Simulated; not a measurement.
**C₃H₄O: inputs that go wrong**

3 inputs were typed for C₃H₄O. Each is run as it stands; the log then has to tell whether the result can be used.

Program: an electronic-structure code, Gaussian basis. Level of theory: the settings change from run to run. These are calculated values, not measurements.

## 1. The relaxed structure

An earlier PBE0-D4 in a triple-zeta def2 set relaxation fixed the geometry.

8 atoms, charge 0, spin multiplicity 1.

Atoms are counted from 1 here; the program's logs count them from 0.

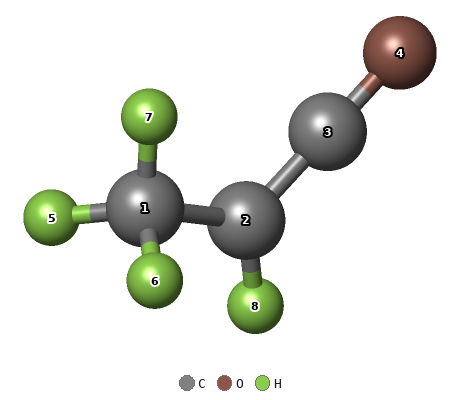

The structure; carbon grey, oxygen brown, hydrogen green; atoms are numbered from 1 in the order of the file.

Geometry (Å):

```xyz
8

C    -0.5158    0.7900   -0.1904
C    -0.0756   -0.5710    0.2674
C     1.1342   -1.0348    0.0903
O     2.2082   -1.4443   -0.0679
H    -1.3410    0.7173   -0.9037
H    -0.8538    1.3982    0.6527
H     0.2986    1.3254   -0.6795
H    -0.7627   -1.2379    0.7753
```

## 2. Input 1

in.yaml

```yaml
crystal:
  periodic: [false, false, false]
  atoms:
    - {symbol: C, position_ang: [-0.868479, 1.306424, -0.535866]}
    - {symbol: C, position_ang: [-0.079562, -0.960260, 0.448952]}
    - {symbol: C, position_ang: [2.151508, -1.754499, 0.028818]}
    - {symbol: O, position_ang: [4.188341, -2.533619, -0.023153]}
    - {symbol: H, position_ang: [-2.473554, 1.609503, -1.842108]}
    - {symbol: H, position_ang: [-1.563943, 2.587863, 1.271056]}
    - {symbol: H, position_ang: [0.505868, 2.398718, -1.353290]}
    - {symbol: H, position_ang: [-1.534775, -2.536469, 1.449423]}
basis:
  gaussian: {orbitals: cc-pVDZ, nuclear_model: gaussian}
hamiltonian: {xc: {name: LC-wPBE}}
accuracy: high
scf: {lower_state_search: light}
output: {forces: true}
```

Run with:

```bash
> dft run in.yaml --threads 4 --pin off --events-out ev --progress --plain --max-ram 10444MiB
```

The program printed, shortened:

```text
Functional definition: LC-wPBE
  name "LC-wPBE"
  cite "Vydrov & Scuseria, J. Chem. Phys. 125, 234109 (2006) doi:10.1063/1.2409292"
  cite "Heyd & Scuseria, J. Chem. Phys. 120, 7274 (2004) doi:10.1063/1.1668634"
  cite "Ernzerhof & Perdew, J. Chem. Phys. 109, 3313 (1998) doi:10.1063/1.476928"
  cite "Perdew, Burke & Ernzerhof, Phys. Rev. Lett. 77, 3865 (1996) doi:10.1103/PhysRevLett.77.3865"
  parent pbe
[...]
1564 factors; integrals over basis functions are off by at most 6.2e-8 eV
565 factors; integrals over basis functions are off by at most 2.3e-9 eV
[...]
mean field -5180.27594897 eV, -190.3716298075 hartree, gradient 9.8e-8 eV, S^2 0.000000; 6 other end points of the search recorded, 0 dependent functions left out
[...]
reference -5180.27594897 eV, -190.3716298075 hartree; 15, 15 occupied and 61, 61 virtual orbitals, 1564 factors
Total energy: -5180.27594897 eV, -190.3716298075 hartree
Atom 0 at    -0.868479     1.306424    -0.535866 Å, force    -0.446500     2.522638    -0.791908 eV/Å
Atom 1 at    -0.079562    -0.960260     0.448952 Å, force    -1.492252     0.558573     0.756946 eV/Å
Atom 2 at     2.151508    -1.754499     0.028818 Å, force     6.310864    -2.780790    -0.668857 eV/Å
Atom 3 at     4.188341    -2.533619    -0.023153 Å, force    -7.049848     2.815912     0.419824 eV/Å
Atom 4 at    -2.473554     1.609503    -1.842108 Å, force     2.873999    -0.744094     2.310135 eV/Å
Atom 5 at    -1.563943     2.587863     1.271056 Å, force     0.999164    -1.816746    -2.333710 eV/Å
Atom 6 at     0.505868     2.398718    -1.353290 Å, force    -2.817897    -2.516183     1.786162 eV/Å
Atom 7 at    -1.534775    -2.536469     1.449423 Å, force     1.622470     1.960690    -1.478592 eV/Å
Dipole moment:    -0.539267     0.139736    -0.008889 e Å
```

It took 2.2 s on 4 threads of Intel Xeon 6975P-C, shared host.

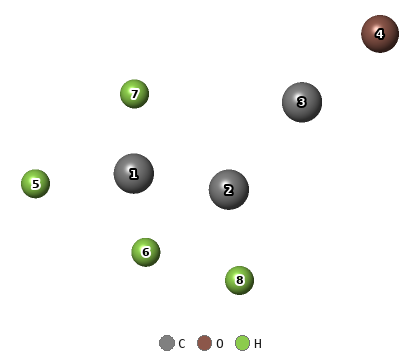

The geometry of this input.

Diagnosis: The run converged, but a converged run isn't a right one. The coordinates are in bohr but typed as ångström. The shortest distance is 1.94 Å (C1–H7), against 1.08 Å in the relaxed molecule. Its energy is no property of the relaxed molecule. To mend it, take the coordinates from the file in ångström.

## 3. Input 2

in.yaml

```yaml
crystal:
  periodic: [false, false, false]
  atoms:
    - {symbol: C, position_ang: [-0.495199, 0.758392, -0.182778]}
    - {symbol: C, position_ang: [-0.072568, -0.548165, 0.256663]}
    - {symbol: C, position_ang: [1.088803, -0.993442, 0.086693]}
    - {symbol: O, position_ang: [2.119874, -1.386516, -0.065145]}
    - {symbol: H, position_ang: [-1.287367, 0.688584, -0.867549]}
    - {symbol: H, position_ang: [-0.819696, 1.342242, 0.626615]}
    - {symbol: H, position_ang: [0.286638, 1.272397, -0.652347]}
    - {symbol: H, position_ang: [-0.732166, -1.188403, 0.744278]}
basis:
  gaussian: {orbitals: pcseg-2, final_grid: {core_spheres: 1, valence_spheres: 1, degree: 1}}
hamiltonian: {xc: {name: wB97M-V}}
```

Same command.

The program printed, shortened:

```text
Functional definition: wB97M-V
  name "wB97M-V"
  cite "Mardirossian & Head-Gordon, J. Chem. Phys. 144, 214110 (2016) doi:10.1063/1.4952647"
  cite "Becke, J. Chem. Phys. 107, 8554 (1997) doi:10.1063/1.475007"
  cite "Vydrov & Van Voorhis, J. Chem. Phys. 133, 244103 (2010) doi:10.1063/1.3521275"
  # Of w^i u^j: cxij and so on, Table III.
[...]
  gx(w, u) = 1 - cx + cx01*u + cx10*w
  gss(w, u) = css00 + css04*u^4 + css10*w + css20*w^2 + css43*w^4*u^3
  gos(w, u) = cos00 + cos10*w + (cos20 + cos21*u)*w^2 + (cos60 + cos61*u)*w^6
[...]
      + integral(e_c_pw_mod_opposite_spin*gos(b97_w_opposite, b97_u_opposite)) + vv10(b, c)
842 factors; their error is unknown
231 factors; integrals over basis functions are off by at most 1.2e-5 eV
[...]
a density is far from that of the atoms, so the factors are made again for it
1137 factors; integrals over basis functions are off by at most 4.0e-4 eV
231 factors; integrals over basis functions are off by at most 1.1e-5 eV
mean field -5242.41215630 eV, -192.6550933093 hartree, gradient 1.5e-5 eV, S^2 0.000000; 0 other end points of the search recorded, 0 dependent functions left out
reference -5242.41233362 eV, -192.6550998258 hartree; 15, 15 occupied and 161, 161 virtual orbitals, 1137 factors
Total energy: -5242.41233362 eV, -192.6550998258 hartree
```

Run time: 10 s. Hardware: 4 threads of Intel Xeon 6975P-C, shared host; peak memory 0.44 GiB.

What is wrong: The run converged, but a converged run isn't a right one. The integration grid is far too coarse. Its coordinates are also moved off the relaxed structure. Its energy carries the error of the grid. Fix: drop final_grid and take the default grid.

## 4. Input 3

in.yaml

```yaml
crystal:
  periodic: [false, false, false]
  atoms:
    - {symbol: C, position_ang: [-0.515833, 0.789992, -0.190394]}
    - {symbol: C, position_ang: [-0.075592, -0.571006, 0.267357]}
    - {symbol: C, position_ang: [1.134170, -1.034836, 0.090305]}
    - {symbol: O, position_ang: [2.208203, -1.444287, -0.067860]}
    - {symbol: D, position_ang: [-1.341007, 0.717275, -0.903696]}
    - {symbol: H, position_ang: [-0.853850, 1.398169, 0.652724]}
    - {symbol: H, position_ang: [0.298582, 1.325414, -0.679528]}
    - {symbol: H, position_ang: [-0.762673, -1.237920, 0.775290]}
basis:
  gaussian: {orbitals: def2-SVP}
hamiltonian: {xc: {name: r2SCANh}, dispersion: d3bj}
```

Launched as before.

The program printed:

```text
Error: YAML parse error: error: line 8 column 16: `D` is not an element symbol (H … Og, case-exact)
  --> <input>:8:16
   |
 6 |     - {symbol: C, position_ang: [1.134170, -1.034836, 0.090305]}
 7 |     - {symbol: O, position_ang: [2.208203, -1.444287, -0.067860]}
 8 |     - {symbol: D, position_ang: [-1.341007, 0.717275, -0.903696]}
   |                ^ `D` is not an element symbol (H … Og, case-exact)
 9 |     - {symbol: H, position_ang: [-0.853850, 1.398169, 0.652724]}
10 |     - {symbol: H, position_ang: [0.298582, 1.325414, -0.679528]}
   |
```

It took 0.05 s on 4 threads of Intel Xeon 6975P-C, shared host.

Diagnosis: The program refused the input. An element symbol is wrong. Fix: correct the symbol.

## 5. Summary

| input | level | ended | cause | time |
| --- | --- | --- | --- | --- |
| 1 | LC-wPBE/cc-pVDZ | converged | the coordinates are in bohr but typed as ångström | 2.2 s |
| 2 | wB97M-V/pcseg-2 | converged | the integration grid is far too coarse | 10 s |
| 3 | r2SCANh/def2-SVP | refused | an element symbol is wrong | 0.05 s |

**Reading.** 2 converged, 1 refused. A refusal costs next to no computing time. The dangerous case is the input that converges on a wrong geometry, charge, spin, basis or grid: often only a look at the input shows it.
